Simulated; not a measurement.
# Band structure of BiTeI

BiTeI in the trigonal space group P3m1; a = 4.396 Å and c = 7.223 Å. The bands below were calculated with the LDA functional and spin–orbit coupling (a plane-wave cutoff of 420 eV and 9 × 9 × 4 k-points). Dots are the computed points. Zero is the top of the valence band.

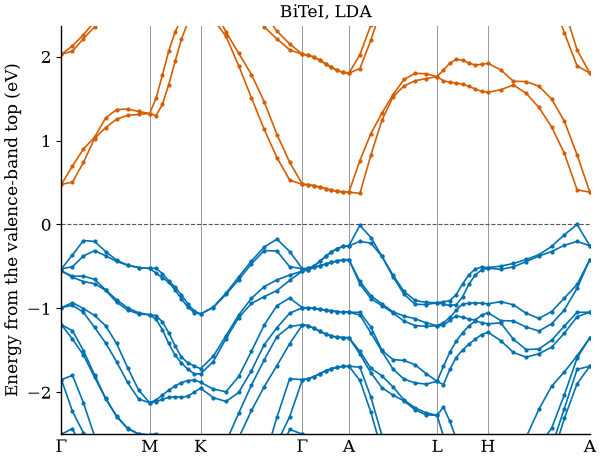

On the lines shown, the highest filled state is between A and H (about 12 % of the way from A), the lowest empty one between A and L (about 13 % of the way from A). The gap between them is 0.37 eV and indirect; the smallest vertical gap is 0.38 eV, between A and L (about 13 % of the way from A). Another maximum, between A and L (about 13 % of the way from A), lies only 10 meV lower. LDA as a rule gives too small a gap, so the measured one is probably larger.

| point | highest filled (eV) | lowest empty (eV) | difference (eV) |
| --- | --- | --- | --- |
| Γ | −0.53 | 0.48 | 1.01 |
| M | −0.52 | 1.32 | 1.84 |
| K | −1.07 | 2.53 | 3.60 |
| A | −0.25 | 0.39 | 0.64 |
| L | −0.93 | 1.76 | 2.69 |

Some of these levels lie outside the frame of the plot.

Measured cost of the runs behind these results (LDA, spin-orbit, BiTeI, 3 atoms, k-mesh 9×9×4, cutoff 420 eV), all on 4 threads of Arm Neoverse V2, shared host:

| run | dense mesh | wall time |
| --- | --- | --- |
| SCF | – | 28 s |
| SCF, dense-mesh levels and bands, from a saved state | 12×12×6 | 92 s |
